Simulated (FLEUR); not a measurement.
## CuO: 5 runs along one coordinate

System: CuO (C2/c, 4 atoms in the cell).
Method: Kohn-Sham DFT of a periodic cell, r2SCAN, all-electron, no spin polarisation (FLEUR MaX-R8.1 (later development tree)).

The 5 runs differ only in the geometry, by an even scaling of the cell at fixed fractional positions. The structure derives from an entry of the Crystallography Open Database.

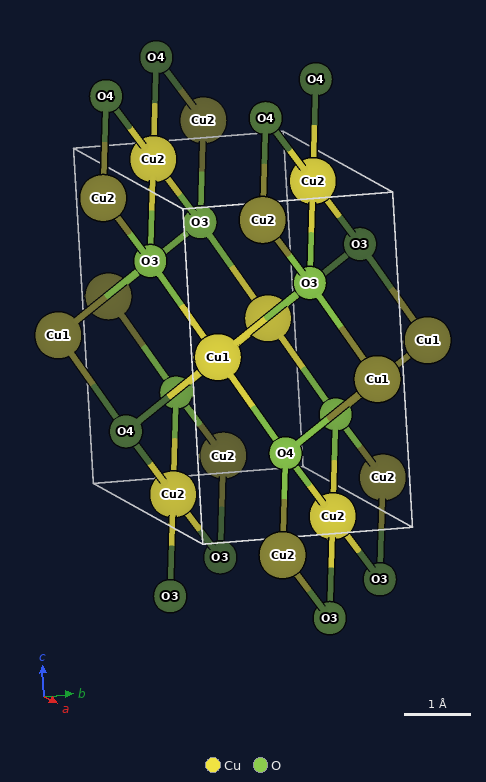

Figure 1. The structure of run 3 (ball-and-stick view of the cell 2 times as large as that of the calculation, set on its symmetry axes, seen slightly off an axis; neighbours outside the cell are drawn fainter; atoms are numbered from 1 in the order of the input).

## Input of run 3
```
<?xml version="1.0" encoding="UTF-8" standalone="no"?>
<fleurInput fleurInputVersion="0.39">
   <comment>
      CuO                                                                                                 
   </comment>
   <calculationSetup>
      <cutoffs Kmax="5.21" Gmax="16.2" GmaxXC="16.2" numbands="0"/>
      <scfLoop itmax="60" minDistance="0.00001" maxIterBroyd="15" imix="Anderson" alpha="0.05" precondParam="0.0" spinf="2.0" sdNocoIR="T"/>
      <coreElectrons ctail="F" frcor="F" kcrel="0" coretail_lmax="0"/>
      <xcFunctional name="LibXC" relativisticCorrections="F">
         <LibXCName exchange="mgga_x_r2scan" correlation="mgga_c_r2scan"/>
         <AuxGGA exchange="117" correlation="130"/>
      </xcFunctional>
      <magnetism jspins="1"/>
      <soc l_soc="F" theta="0.0" phi="0.0" spav="F"/>
      <expertModes spex="0" secvar="F"/>
      <geometryOptimization l_f="F" forcealpha="1.0" forcemix="BFGS" epsdisp="0.00001" epsforce="0.00001"/>
      <ldaU l_linMix="F" mixParam="0.05" spinf="1.0"/>
   </calculationSetup>
   <cell>
      <bzIntegration valenceElectrons="50.0" mode="hist" fermiSmearingEnergy="0.00183747">
         <kPointListSelection listName="default-1"/>
         <!-- k-points included here -->
         <xi:include xmlns:xi="http://www.w3.org/2001/XInclude" href="kpts.xml"> </xi:include>
      </bzIntegration>
      <!-- symmetry operations included here -->
      <xi:include xmlns:xi="http://www.w3.org/2001/XInclude" href="sym.xml"> </xi:include>
      <bulkLattice scale="1.0000000000">
         <bravaisMatrix>
            <row-1>    4.4254551248945093    -3.2338883170279797     0.0000000000000000</row-1>
            <row-2>    4.4254551248945093     3.2338883170279797     0.0000000000000000</row-2>
            <row-3>   -1.6063190350504741     0.0000000000000000     9.5579879299793777</row-3>
         </bravaisMatrix>
      </bulkLattice>
   </cell>
   <atomSpecies>
      <species name="Copper (Cu)" element="Cu" atomicNumber="29">
         <mtSphere radius="1.88" gridPoints="639" logIncrement="0.019"/>
         <atomicCutoffs lmax="8" lnonsphr="6"/>
         <electronConfig flipSpins="F">
            <coreConfig>(1s1/2) (2s1/2) (2p1/2) (2p3/2)</coreConfig>
            <valenceConfig>(3s1/2) (3p1/2) (3p3/2) (4s1/2) (3d3/2) (3d5/2)</valenceConfig>
            <stateOccupation state="(4s1/2)" spinUp="0.500000" spinDown="0.500000"/>
         </electronConfig>
         <energyParameters s="4" p="4" d="3" f="4"/>
         <lo type="SCLO" l="0" n="3" eDeriv="0"/>
         <lo type="SCLO" l="1" n="3" eDeriv="0"/>
         <lo type="SCLO" l="1" n="3" eDeriv="1"/>
         <lo type="SCLO" l="2" n="3" eDeriv="2"/>
         <lo type="SCLO" l="3" n="4" eDeriv="2"/>
      </species>
      <species name="Oxygen (O)" element="O" atomicNumber="8">
         <mtSphere radius="1.43" gridPoints="489" logIncrement="0.022"/>
         <atomicCutoffs lmax="8" lnonsphr="6"/>
         <electronConfig flipSpins="F">
            <coreConfig>(1s1/2)</coreConfig>
            <valenceConfig>(2s1/2) (2p1/2) (2p3/2)</valenceConfig>
            <stateOccupation state="(2p1/2)" spinUp="0.666667" spinDown="0.666667"/>
            <stateOccupation state="(2p3/2)" spinUp="1.333333" spinDown="1.333333"/>
         </electronConfig>
         <energyParameters s="2" p="2" d="3" f="4"/>
         <lo type="SCLO" l="0" n="2" eDeriv="2"/>
         <lo type="SCLO" l="1" n="2" eDeriv="2"/>
         <lo type="SCLO" l="2" n="3" eDeriv="2"/>
      </species>
   </atomSpecies>
   <atomGroups>
      <atomGroup species="Copper (Cu)">
         <relPos label="                   1">1.000/2.000 .0000000000 1.000/2.000</relPos>
         <relPos label="                   2">.0000000000 1.000/2.000 .0000000000</relPos>
         <force calculate="T" relaxXYZ="TTT"/>
      </atomGroup>
      <atomGroup species="Oxygen (O)">
         <relPos label="                   3">.4184000000 -.4184000000 -1.000/4.000</relPos>
         <relPos label="                   4">-.4184000000 .4184000000 1.000/4.000</relPos>
         <force calculate="T" relaxXYZ="TTT"/>
      </atomGroup>
   </atomGroups>
   <output dos="F" band="F" slice="F">
      <checks vchk="F" cdinf="F"/>
      <bandDOS minEnergy="-.5*Htr" maxEnergy="0.5*Htr" sigma="0.015" storeEVData="T"/>
      <vacuumDOS vacdos="F" integ="F" star="F" nstars="0" locx1="0.0" locy1="0.0" locx2="0.0" locy2="0.0" nstm="0" tworkf="0.0"/>
      <unfoldingBand unfoldBand="F" supercellX="1" supercellY="1" supercellZ="1"/>
      <plotting iplot="0" polar="F">
         <plot TwoD="T" vec1="  1.0  0.0  0.0" vec2="  0.0  1.0  0.0" vec3="  0.0  0.0  1.0" zero="  0.0  0.0  0.0" file="plot"/>
      </plotting>
      <chargeDensitySlicing numkpt="0" minEigenval="0.0" maxEigenval="0.0" nnne="0" pallst="F"/>
      <specialOutput eonly="F"/>
      <moessbauerParams electricFieldGradient="T" isomerShift="T" coreHyperfine="T" valenceHyperfine="T"/>
      <magneticCircularDichroism mcd="F" energyLo="-10.0" energyUp="0.0"/>
   </output>
  <!-- We include the file relax.xml here to enable relaxations (see documentation) -->
  <xi:include xmlns:xi="http://www.w3.org/2001/XInclude" href="relax.xml"> <xi:fallback/> </xi:include>
</fleurInput>
```

Command:
```bash
inpgen -f crystal.txt -profile fastHighL; fleur_MPI
```

Lattice vectors (Å) and fractional positions of run 3:
```
   2.341850   -1.711300    0.000000
   2.341850    1.711300    0.000000
  -0.850027    0.000000    5.057869
Cu  0.500000 -0.000000  0.500000
Cu  0.000000  0.500000  0.000000
O   0.418400  0.581600  0.750000
O   0.581600  0.418400  0.250000
```

Run 4 has the same physical settings and fractional positions; its lattice vectors (Å) are:
```
   2.372667   -1.733820    0.000000
   2.372667    1.733820    0.000000
  -0.861213    0.000000    5.124428
```

## Results, with one run withheld

| run | volume per atom (Å³) | free energy per atom, from the lowest run given (meV) |
| --- | --- | --- |
| 1 | 9.527 | 18.25 |
| 2 | 9.730 | 6.69 |
| 3 | 10.135 | 0.00 |
| 4 | 10.540 | ? |
| 5 | 10.743 | 23.35 |

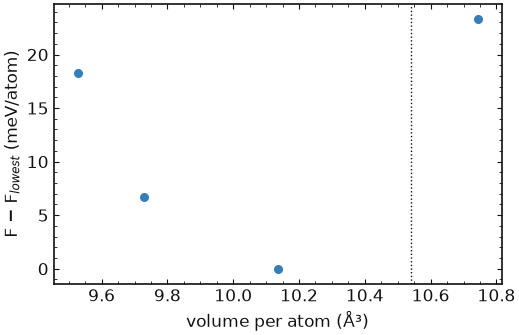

Figure 2. Free energy per atom of the runs given; the dotted line marks run 4.

Fit the runs given and predict run 4.

A quadratic polynomial in V^(−2/3) (the Birch–Murnaghan form), fitted to the 4 runs given, misses them by at most 0.02 meV per atom. With x = V^(−2/3) − 0.21521 Å⁻², it reads F = −0.11267 + 420.52 x + 2.8624e+05 x² (meV per atom). At run 4 it gives 11.66 meV per atom, and the run itself gives 11.76. The fit has its minimum at 10.068 Å³ per atom, where V d²F/dV² gives 186 GPa. Cell shape and fractional positions are held, so this is the stiffness under even scaling; the relaxed bulk modulus wasn't computed.

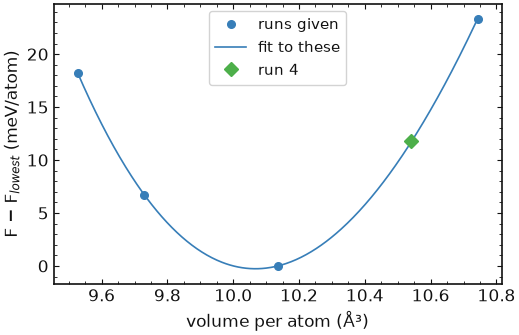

Figure 3. The fit and the withheld run.

## End of the output (run 4)
```
[...]
The functional 'Perdew, Burke & Ernzerhof' is a correlation functional, it belongs to the 'GGA' family and is defined in the reference(s):
[1] J. P. Perdew, K. Burke, and M. Ernzerhof.,  Phys. Rev. Lett. 77, 3865 (1996)
[2] J. P. Perdew, K. Burke, and M. Ernzerhof.,  Phys. Rev. Lett. 78, 1396 (1997)
 Using same functional for VXC and EXC

 Iteration:    18   Distance:       0.00013414 me/bohr^3
The functional 'Hammer, Hansen, and Norskov' is an exchange functional, it belongs to the 'GGA' family and is defined in the reference(s):
[1] B. Hammer, L. B. Hansen, and J. K. Nørskov.,  Phys. Rev. B 59, 7413 (1999)
The functional 'Perdew, Burke & Ernzerhof' is a correlation functional, it belongs to the 'GGA' family and is defined in the reference(s):
[1] J. P. Perdew, K. Burke, and M. Ernzerhof.,  Phys. Rev. Lett. 77, 3865 (1996)
[2] J. P. Perdew, K. Burke, and M. Ernzerhof.,  Phys. Rev. Lett. 78, 1396 (1997)
 Using same functional for VXC and EXC

 Iteration:    19   Distance:       0.00003592 me/bohr^3
The functional 'Hammer, Hansen, and Norskov' is an exchange functional, it belongs to the 'GGA' family and is defined in the reference(s):
[1] B. Hammer, L. B. Hansen, and J. K. Nørskov.,  Phys. Rev. B 59, 7413 (1999)
The functional 'Perdew, Burke & Ernzerhof' is a correlation functional, it belongs to the 'GGA' family and is defined in the reference(s):
[1] J. P. Perdew, K. Burke, and M. Ernzerhof.,  Phys. Rev. Lett. 77, 3865 (1996)
[2] J. P. Perdew, K. Burke, and M. Ernzerhof.,  Phys. Rev. Lett. 78, 1396 (1997)
 Using same functional for VXC and EXC

 Iteration:    20   Distance:       0.00001590 me/bohr^3
The functional 'Hammer, Hansen, and Norskov' is an exchange functional, it belongs to the 'GGA' family and is defined in the reference(s):
[1] B. Hammer, L. B. Hansen, and J. K. Nørskov.,  Phys. Rev. B 59, 7413 (1999)
The functional 'Perdew, Burke & Ernzerhof' is a correlation functional, it belongs to the 'GGA' family and is defined in the reference(s):
[1] J. P. Perdew, K. Burke, and M. Ernzerhof.,  Phys. Rev. Lett. 77, 3865 (1996)
[2] J. P. Perdew, K. Burke, and M. Ernzerhof.,  Phys. Rev. Lett. 78, 1396 (1997)
 Using same functional for VXC and EXC

 Iteration:    21   Distance:       0.00000223 me/bohr^3

 ********************************************************************
 Run finished successfully
 Stop message:
   all done
 ********************************************************************
```

Notes: The run has no spin polarisation, so a magnetic state may lie lower.

Time and hardware: 5 timed runs behind this (r2SCAN equation of state; inputs of 4 atoms) took 7.5 to 9.6 min of wall time each (median 8.7 min), on one thread of Arm Neoverse V2. The hosts were shared, so the times are rough.
